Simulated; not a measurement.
**Single-point calculation, with input and output: CH4AlFSi**

CH4AlFSi, computed with RHF-CCSD(T), frozen core/def2-TZVPP.

The geometry is a minimum found at another level. The geometry comes from this level: PBE0-D4/def2-TZVP.

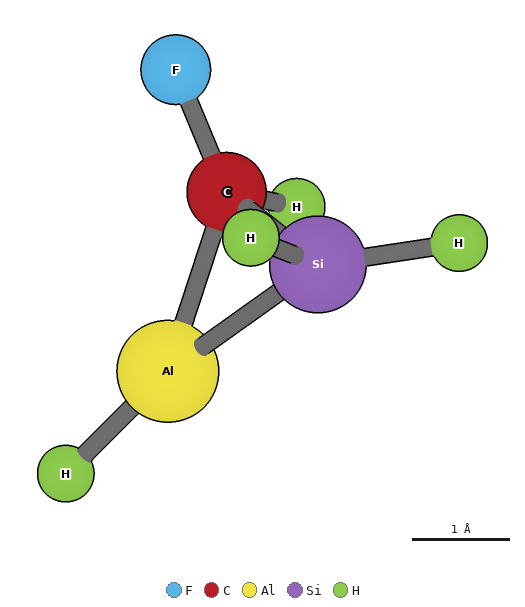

Figure 1. The structure as given in the input (ball-and-stick view, seen at a tilt). Sticks mark near contacts. Bond lengths as drawn: Al–C 1.95 Å, Al–H 1.58 Å, Al–Si 2.37 Å, C–F 1.37 Å, C–H 1.12 Å, C–Si 1.91 Å and H–Si 1.49 Å.

### The input
```yaml
crystal:
  periodic: [false, false, false]
  atoms:
    - {symbol: F, position_ang: [-0.705043, 1.027557, -1.781684]}
    - {symbol: C, position_ang: [-0.554353, 0.494857, -0.523749]}
    - {symbol: Al, position_ang: [0.351390, 0.901588, 1.159292]}
    - {symbol: Si, position_ang: [0.348314, -1.121257, -0.066147]}
    - {symbol: H, position_ang: [-1.561217, 0.326283, -0.074135]}
    - {symbol: H, position_ang: [0.788767, 2.033962, 2.175761]}
    - {symbol: H, position_ang: [1.671656, -1.221959, -0.747992]}
    - {symbol: H, position_ang: [-0.339515, -2.441040, -0.141346]}
basis:
  gaussian: {orbitals: def2-TZVPP}
correlation: {method: ccsd_t}
```

Hardware: 2 threads of Arm Neoverse V2, 23 GiB of memory available, shared host.

Command:
```bash
dft run in.yaml --threads 2 --pin off --events-out ev --progress --plain --max-ram 4352MiB
```

### Output
```
Functional definition: HF
  name "HF"
  cite "Fock, Z. Phys. 61, 126 (1930) doi:10.1007/BF01340294"
  parent pbe
  exchange = exact_x
  correlation = 0
1205 factors; integrals over basis functions are off by at most 1.1e-3 eV
mean field evaluation 1: about -18241.2699 eV, gradient 2.8e1 eV
mean field evaluation 2: about -18241.5172 eV, gradient 2.9e1 eV
mean field evaluation 4: about -18244.2459 eV, gradient 3.7e0 eV
mean field evaluation 8: about -18244.3307 eV, gradient 3.7e-1 eV
mean field evaluation 16: about -18244.3317 eV, gradient 2.5e-6 eV
mean field -18244.33172829 eV, -670.4668245623 hartree, gradient 2.5e-6 eV, S^2 0.000000; 0 other end points of the search recorded, 0 dependent functions left out
12 core orbitals not correlated: weight in the atoms' cores, before any rotation towards them, 1.000 or more for the frozen orbitals, at most 0.000 for the correlated occupied ones
reference -18244.33172829 eV, -670.4668245623 hartree; 11, 11 occupied and 179, 179 virtual orbitals, 1205 factors
second order -16.63722781 eV of doubles, -0.00000000 eV of singles
cycle   1  -17.08822222 eV  change   -4.5e-1 eV  update   1.0e-1
cycle   2  -17.55838410 eV  change   -4.7e-1 eV  update   3.3e-2
cycle   3  -17.66637741 eV  change   -1.1e-1 eV  update   1.8e-2
cycle   4  -17.65732818 eV  change    9.0e-3 eV  update   4.7e-3
cycle   5  -17.65432690 eV  change    3.0e-3 eV  update   2.4e-3
cycle   6  -17.65503476 eV  change   -7.1e-4 eV  update   9.0e-4
cycle   7  -17.65481386 eV  change    2.2e-4 eV  update   4.6e-4
cycle   8  -17.65460296 eV  change    2.1e-4 eV  update   2.2e-4
cycle   9  -17.65468451 eV  change   -8.2e-5 eV  update   1.1e-4
cycle  10  -17.65473679 eV  change   -5.2e-5 eV  update   4.6e-5
cycle  11  -17.65469663 eV  change    4.0e-5 eV  update   2.0e-5
cycle  12  -17.65470775 eV  change   -1.1e-5 eV  update   9.6e-6
```

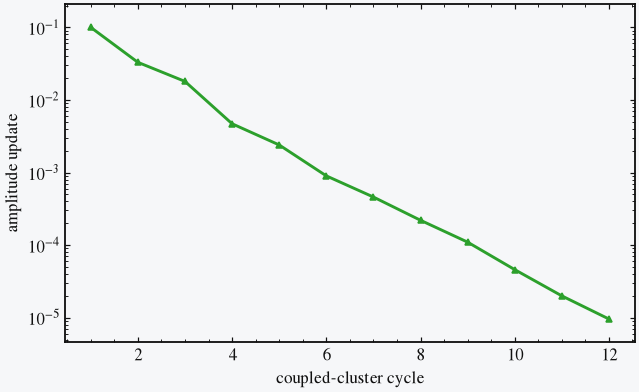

Figure 2. Convergence of the coupled-cluster equations: amplitude update against the coupled-cluster cycle. The residual falls at every step.

```
perturbative correction -0.68805911 eV, -0.0252857059 hartree
Total energy: -18262.67449514 eV, -671.1409088111 hartree
```

### Key numbers

| quantity | value |
| --- | --- |
| outcome | converged |
| total energy | −18262.6745 eV |
| mean-field energy | −18244.3317 eV |
| CCSD correlation | −17.6547 eV |
| (T) correction | −0.6881 eV |
| T1 diagnostic | 0.014 |
| SCF solution under orbital rotations | stable |
| wall time | 69 s (CPU time 2.3 min) |
| peak memory | 2.4 GiB |
